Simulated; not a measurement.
# V_O in Al2O3 (R-3c): charge-transition levels and formation energies, part 2 of 2

Aim: at which Fermi levels does V_O in Al2O3 (R-3c) change its charge? The model is a cell of 80 host atoms with 1 O taken out.

Place-levels on PBEsol runs: charge-transition levels and formation energies with image-charge correction and potential alignment at the atomic sites; PAW set soft_1.

So far. Step 3 (Placing the levels, PBEsol): Under PBEsol the gap is 6.04 eV, (+2/+1) 2.34, (+1/0) 2.81, (0/−1) 6.04 (with band filling) eV.

### Step 4. Effect of the sampling

The relaxations' own energies give the levels at their sampling, for comparison.

Contents of levels.relax_mesh.yaml:

```yaml
host:
  run: host.relax.run
states: [qm1_M1.relax.run, q0.relax.run, qp1_M1.relax.run, qp2.relax.run]
chemical_potentials:
  O:
    energy: -558.291301
    dataset: <sha256 of the dataset>
```

Command:

```console
$ dft place-levels levels.relax_mesh.yaml -- --threads 4 --pin off --max-ram 7536MiB
```

Numbers of over 12 decimals in the logs are rounded to 6 here.

What it wrote:

```text
(+2/+1) 2.272 eV above the valence edge, 3.764 eV under the conduction edge
(+1/0) 2.741 eV above the valence edge, 3.296 eV under the conduction edge
[...]
formation energy of charge +2: +1.795 eV with the Fermi level at the valence edge
formation energy of charge +1: +4.068 eV with the Fermi level at the valence edge
formation energy of charge 0: +6.808 eV with the Fermi level at the valence edge
formation energy of charge -1: +12.878 eV with the Fermi level at the valence edge
  edges by pbesol, gap 6.036 eV; the host is sampled to repeats of 9.55 Å
[... the lines on each state left out ...]
```

Elapsed: 0.13 s, on 4 threads of Arm Neoverse V1, shared host.

Levels between neighbouring charges, in eV above the valence top:

```csv
,gap (eV),(+2/+1),(+1/0),(0/−1)
"one point at (¼, ¼, ¼)",6.04,2.27,2.74,6.07
a 2×2×2 shifted mesh,6.04,2.34,2.81,6.04
```

Going from one point at (¼, ¼, ¼) to a 2×2×2 shifted mesh moves the levels that carry no band-filling term by up to 0.07 eV and formation energies against the elements by up to 0.12 eV; band-filling terms, which differ between samplings, are in these energies.

### Step 5. Levels against the band edges, r2SCAN

r2SCAN on the same structure is run to see how far the result rests on the functional, though not on the errors that semilocal functionals share; the sampling changes too, to one point at (¼, ¼, ¼), so differences hold both changes.

Contents of qm1_M1.r2scan/input.yaml:

```yaml
crystal:
  checkpoint: "../qm1_M1.relax.run"
  host: checkpoint
total_charge: -1
basis:
  ecutwfc: 500
  xc_grid: 2
hamiltonian:
  xc: r2scan
  pseudopotentials: { kind: paw, paw: { folder: soft_1 } }
kpoints:
  mp_grid: { grid: [1, 1, 1], shift: [0.25, 0.25, 0.25] }
magnetization:
  spin_polarized: true
  initial_magnetization: 1
  spin_locking: { lock_magnetization: hard }
scf:
  occupations: { method: fermi_dirac, width: 0.01 }
  max_iter: 100
output:
  forces: true
  eigenvalues: true
  charged_corrections:
    epsilon: [3.29, 3.29, 3.26]
    static_epsilon: [9.66, 9.66, 11.75]
    defect_position: [0.625, 0.277916, 0.472084]
checkpoint:
  write: "../qm1_M1.r2scan.run"
  compress: false
  write_wavefunctions: false
  write_every: 100000
```

Run time: 74 s. Hardware: 4 threads; peak memory 2.7 GiB; 4.8 min of CPU time.

Contents of levels.r2scan.yaml:

```yaml
host:
  run: host.r2scan.run
  levels_from: { run: edges.r2scan.run }
states: [qm1_M1.r2scan.run, q0.r2scan.run, qp1_M1.r2scan.run, qp2.r2scan.run]
geometry_from:
  qm1_M1.r2scan.run: qm1_M1.relax.run
  q0.r2scan.run: q0.relax.run
  qp1_M1.r2scan.run: qp1_M1.relax.run
  qp2.r2scan.run: qp2.relax.run
  host.r2scan.run: host.relax.run
chemical_potentials:
  O:
    energy: -565.989614
    dataset: <sha256 of the dataset>
```

Command:

```console
$ dft place-levels levels.r2scan.yaml -- --threads 4 --pin off --max-ram 7536MiB
```

What it wrote:

```text
(+2/+1) 2.555 eV above the valence edge, 4.476 eV under the conduction edge
(+1/0) 3.278 eV above the valence edge, 3.753 eV under the conduction edge
[...]
formation energy of charge +2: +1.546 eV with the Fermi level at the valence edge
formation energy of charge +1: +4.101 eV with the Fermi level at the valence edge
formation energy of charge 0: +7.379 eV with the Fermi level at the valence edge
formation energy of charge -1: +14.453 eV with the Fermi level at the valence edge
  edges by r2scan of host.levels_from (edges.r2scan.run), its mesh sampled to repeats of 33.41 Å (the valence edge +0.057 eV and the conduction edge -0.290 eV from those of the host's own run), gap 7.031 eV; the host is sampled to repeats of 9.55 Å
[... the lines on each state left out ...]
```

Wall time 0.28 s (4 threads).

Under r2SCAN the gap is 7.03 eV, (+2/+1) 2.55, (+1/0) 3.28, (0/−1) 7.07 (outside the gap) (with band filling) eV.

### Step 6. Cost and result

Levels between neighbouring charges, in eV above each run's own valence top:

|  | gap (eV) | (+2/+1) | (+1/0) | (0/−1) | CPU time a state at this stage (restarts are quicker than cold starts) |
| --- | --- | --- | --- | --- | --- |
| PBEsol, 2×2×2 shifted mesh | 6.04 | 2.34 | 2.81 | 6.04 | 6.7 min |
| r2SCAN on PBEsol structures, (¼, ¼, ¼) | 7.03 | 2.55 | 3.28 | 7.07 | 3 min |

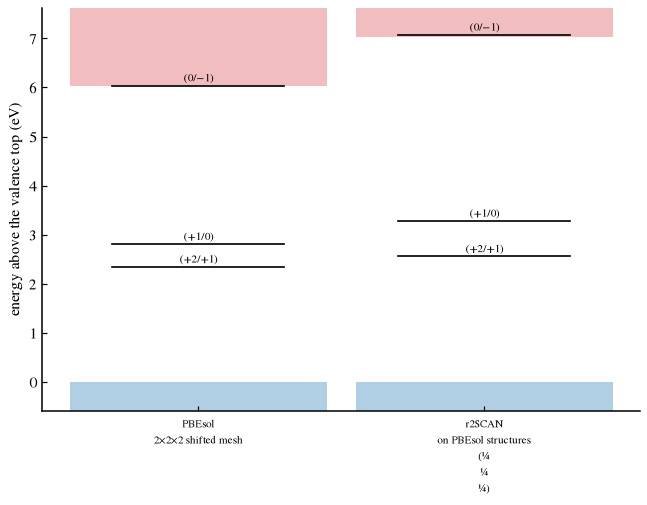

Levels between stable charges at each rung, each against its own band edges (shaded).

### Step 7. Results

| Item | Value |
| --- | --- |
| gap of the host | 6.04 eV (PBEsol) |
| level (plus 2/plus 1) | 2.34 eV above the valence top |
| level (plus 1/0) | 2.81 eV above the valence top |
| level (0/minus 1) | 6.04 eV above the valence top, at the conduction bottom (6.92 eV above the valence top without the band-filling term) |
| lowest of the charges placed, just above the valence top (0.02 eV) | +2 |
| lowest of the charges placed, just below the conduction bottom (0.02 eV) | 0 |
| lowest formation energy at mid-gap of the charges run, elemental references | 6.92 eV |

In words: Of the charges placed (−1, 0, +1 and +2), the lowest changes at 2.34 eV (+2/+1) and 2.81 eV (+1/0) above the valence top, in a gap of 6.04 eV. Charges above +2 were not placed, so these runs say nothing of levels that involve them. States placed: +2 at 0 μB; +1 at 1 μB; 0 at 0 μB; −1 at 1 μB. Other spin states or structures, where not listed, weren't placed. The program finds carriers beyond a band edge of the host and adds a band-filling term at charge −1 (-0.88 eV); steps to such a charge show no bound level, and a defect level inside a band would be read the same way. Going from one point at (¼, ¼, ¼) to a 2×2×2 shifted mesh moves the levels that carry no band-filling term by up to 0.07 eV and formation energies against the elements by up to 0.12 eV; band-filling terms, which differ between samplings, are in these energies. Keep in mind: PBEsol makes the gap too small and tends to spread out bound carriers; where a gas molecule sets a chemical potential or the host's formation energy, its binding is uncorrected; force components of up to 0.48 eV/Å remain in a run at the final settings.

Calculation against experiment:

| quantity | measured | PBEsol | r2SCAN |
| --- | --- | --- | --- |
| band gap (least gap of the host; the measured gap is an optical one, which needn't be the least gap) (eV) | 8.7 | 6.04 (-2.66 eV) | 7.03 (-1.67 eV) |

Measured values from pmc:5906618 (2018).

**Verdict.** For the band gap, of the levels listed nearest comes r2SCAN (-1.67 eV, a clear miss) and farthest PBEsol (-2.66 eV, a clear miss). Local and semilocal functionals usually give gaps below the measured ones. An optical gap can lie under the band gap by the exciton's binding. Zero-point and thermal motion shift the measured gap.

[Logs are printed without paths, hosts, clocks, repeated set-up lines and the standing remarks that a program may print on its own settings, such as how far it seeks lower states.]

[Hosts, paths, dates, database ids (printed as entryN), source tags and the programs' standing remarks are cut or masked in the printed files.]

[Where a table of states has a column of steps, it counts the stored structures, which are thinned; the runs took as many ionic steps or more.]

[A defect's name tells the site on which it was built; relaxed atoms can leave that site.]

[For some hosts the program warned that the k-mesh of the response run may be too coarse for force constants and the static dielectric constant; such warnings are not shown here.]
